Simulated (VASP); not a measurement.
# Al₂O₃: electron bands

Corundum (Al₂O₃) in the trigonal space group R3̄c, with a = 4.760 Å and c = 12.996 Å. The plot shows bands taken from an LDA calculation by VASP (4 × 4 × 4 k-points). Dots are the computed points. Zero is the top of the valence band.

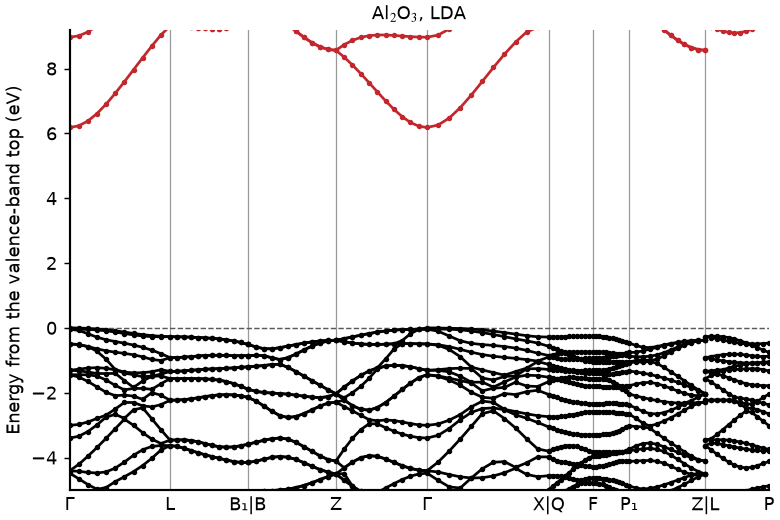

Both band edges lie at Γ on this path. The smallest gap on the path, 6.18 eV, is a vertical one to within 0.01 eV. Gaps from LDA tend to fall short of measured ones, often by a third or more.

| point | highest filled (eV) | lowest empty (eV) | difference (eV) |
| --- | --- | --- | --- |
| Γ | 0.00 | 6.18 | 6.18 |
| L | −0.27 | 9.31 | 9.59 |
| B₁ | −0.51 | 9.54 | 10.05 |
| B | −0.51 | 9.54 | 10.05 |
| Z | −0.38 | 8.56 | 8.94 |
| X | −0.28 | 9.36 | 9.65 |
| Q | −0.28 | 9.36 | 9.65 |
| F | −0.26 | 9.39 | 9.65 |
| P₁ | −0.47 | 9.55 | 10.02 |

Some of these levels lie outside the frame of the plot.

Run time: 58 s on 8 MPI ranks of AMD EPYC 7R43 (Zen 3), shared host (VASP, SCF and bands, LDA, Al2O3, 10 atoms, k-mesh 4×4×4, cutoff 520 eV).
